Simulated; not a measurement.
# N2 (nitrogen): RPA@PBE0/def2-TZVPPD

Aim: the vertical ionisation energy of N2 (nitrogen) at RPA@PBE0/def2-TZVPPD, from 2 runs. 

The results are computed with an electronic-structure code.

15 further runs of the same task are left out: 15 set aside as unsound or not needed.

**Measured values to compare with.**

NIST CCCBDB quotes, for the gas: vertical ionisation energy 15.58 eV.

The results are compared with them further down.

### 1 The system as given

N2 has 2 atoms, charge 0, and is taken as a singlet. As SMILES, `N#N`. Geometry: relaxed at PBE0-D4/def2-TZVP.

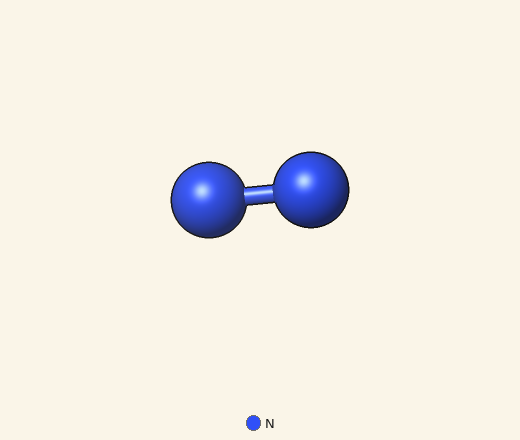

Viewed from a chosen angle; nitrogen blue.

### 2 A single-point energy at RPA@PBE0/def2-TZVPPD

Contents of job.yaml:

```yaml
crystal:
  periodic: [false, false, false]
  atoms:
    - {symbol: "N", position_ang: [0.465500, -0.150300, 0.239800]}
    - {symbol: "N", position_ang: [-0.465500, 0.150300, -0.239800]}
basis:
  gaussian:
    orbitals: def2-TZVPPD.json
hamiltonian:
  xc: pbe0
correlation:
  method: rpa
  frozen_orbitals: {"N": 1}
accuracy: high
```

The basis set def2-TZVPPD is read from a file made from the Basis Set Exchange's data (not shown).

Launch:

```
$ dft run job.yaml --threads 1 --pin off --max-ram 3480MiB --events-out events.jsonl --progress --plain --runs-dir runs
```

Output:

```text
Warning: RAYON_NUM_THREADS=1 ignored (pool sized by the plan → 1); use --threads N
Functional definition: PBE0
  name "PBE0"
  parameter a = 0.25
  parameter kappa = 0.804
  parameter beta = 0.06672455060314922
  exchange = (1 - a)*pbe_x(kappa = kappa, mu = beta*pi^2/3) + a*exact_x
  correlation = pbe_c(beta = beta)
1022 factors; integrals over basis functions are off by at most 3.0e-9 eV
mean field evaluation 1: about -2977.2365 eV, gradient 2.3e1 eV
mean field evaluation 2: about -2977.2378 eV, gradient 2.3e1 eV
mean field evaluation 4: about -2978.1991 eV, gradient 4.9e-1 eV
mean field evaluation 8: about -2978.1995 eV, gradient 1.3e-4 eV
mean field evaluation 16: about -2978.1995 eV, gradient 3.9e-8 eV
mean field -2978.19954663 eV, -109.4468146427 hartree, gradient 3.9e-8 eV, S^2 0.000000; 0 other end points of the search recorded, 0 dependent functions left out
2 core orbitals not correlated: weight in the atoms' cores, before any rotation towards them, 1.000 or more for the frozen orbitals, at most 0.000 for the correlated occupied ones
reference -2965.52855869 eV, -108.9811644244 hartree; 5, 5 occupied and 67, 67 virtual orbitals, 1022 factors
Total energy: -2979.35128630 eV, -109.4891402947 hartree
```

It took 2.7 s on 1 thread of Arm Neoverse V1, shared host; peak memory 0.14 GiB.

### 3 The doublet cation, same level

Contents of in.yaml:

```yaml
crystal:
  periodic: [false, false, false]
  atoms:
    - {symbol: N, position_ang: [0.465500, -0.150300, 0.239800]}
    - {symbol: N, position_ang: [-0.465500, 0.150300, -0.239800]}
basis:
  gaussian: {orbitals: def2-TZVPPD.json}
total_charge: 1
magnetization: {spin_polarized: true, initial_magnetization: 1}
hamiltonian: {xc: pbe0}
correlation: {method: rpa, frozen_orbitals: {"N": 1}}
accuracy: high
```

The basis set def2-TZVPPD is read from a file made from the Basis Set Exchange's data (not shown).

Launch:

```
$ dft run in.yaml --threads 1 --pin off --max-ram 3480MiB --events-out events.jsonl --progress --plain --runs-dir runs
```

Output, cut to the lines that bear on the results:

```text
Warning: RAYON_NUM_THREADS=1 ignored (pool sized by the plan → 1); use --threads N
[... 2 set-up lines as earlier in the session ...]
[...]
1022 factors; integrals over basis functions are off by at most 3.0e-9 eV
[...]
mean field -2962.44458726 eV, -108.8678305646 hartree, gradient 3.7e-9 eV, S^2 0.754488; 2 other end points of the search recorded, 0 dependent functions left out
2 core orbitals not correlated: weight in the atoms' cores, before any rotation towards them, 1.000 or more for the frozen orbitals, at most 0.000 for the correlated occupied ones
reference -2949.76206044 eV, -108.4017563007 hartree; 5, 4 occupied and 67, 68 virtual orbitals, 1022 factors
Total energy: -2963.72377756 eV, -108.9148399412 hartree
```

Run time: 3.9 s. Hardware: 1 thread of Arm Neoverse V1, shared host; peak memory 0.16 GiB.

### 4 Results

At RPA@PBE0/def2-TZVPPD, 2 core orbitals frozen:

```
                                          quantity          value
                          singlet N2: total energy  -109.48914 Eh
      singlet N2: RPA correlation energy (valence)     -508.0 mEh
                      doublet cation: total energy  -108.91484 Eh
  doublet cation: RPA correlation energy (valence)     -513.1 mEh
 doublet cation: ⟨S²⟩ of the reference determinant          0.754
vertical ionisation energy (to the doublet cation)      15.628 eV
```

**Reading.** The vertical ionisation energy comes to 15.63 eV (1508 kJ/mol). The measured vertical value is 15.58 eV (NIST CCCBDB): this level is 0.05 eV (0.3 %) too high.
